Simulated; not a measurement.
# CdS: one crystal, several gaps

Hawleyite (CdS) in the cubic space group F4̄3m, with a = 5.833 Å. Every run used the same cell, in the unnamed code. The cell is the measured one.

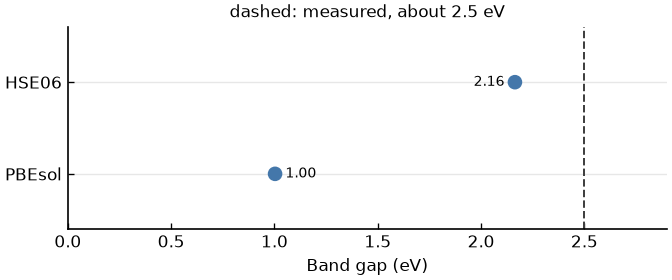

PBEsol gives the smallest gap, 1.00 eV, and HSE06 the largest, 2.16 eV. Beside the measured gap of about 2.5 eV, PBEsol lies 60 % too low and HSE06 13 % too low. Both place the band edges at Γ, so the gap is direct. CdS usually takes another structure.

Values given without a source come from calculations.

Wall times in the study that this comes from, which may hold more runs than are used here (unnamed code, PBEsol, CdS, 2 atoms, cutoff 420 eV), all on 3 threads of Intel Xeon at 2.80GHz (Skylake/Cascade Lake), shared host:

| run | k-mesh | dense mesh | wall time |
| --- | --- | --- | --- |
| SCF | 6×6×6 | – | 3.7 s |
| SCF | 8×8×8 | – | 6.6 s |
| SCF, dense-mesh levels and bands, from a saved state | 8×8×8 | 14×14×14 | 19 s |
| SCF and states at listed k-points, from a saved state | 8×8×8 | – | 16 s |
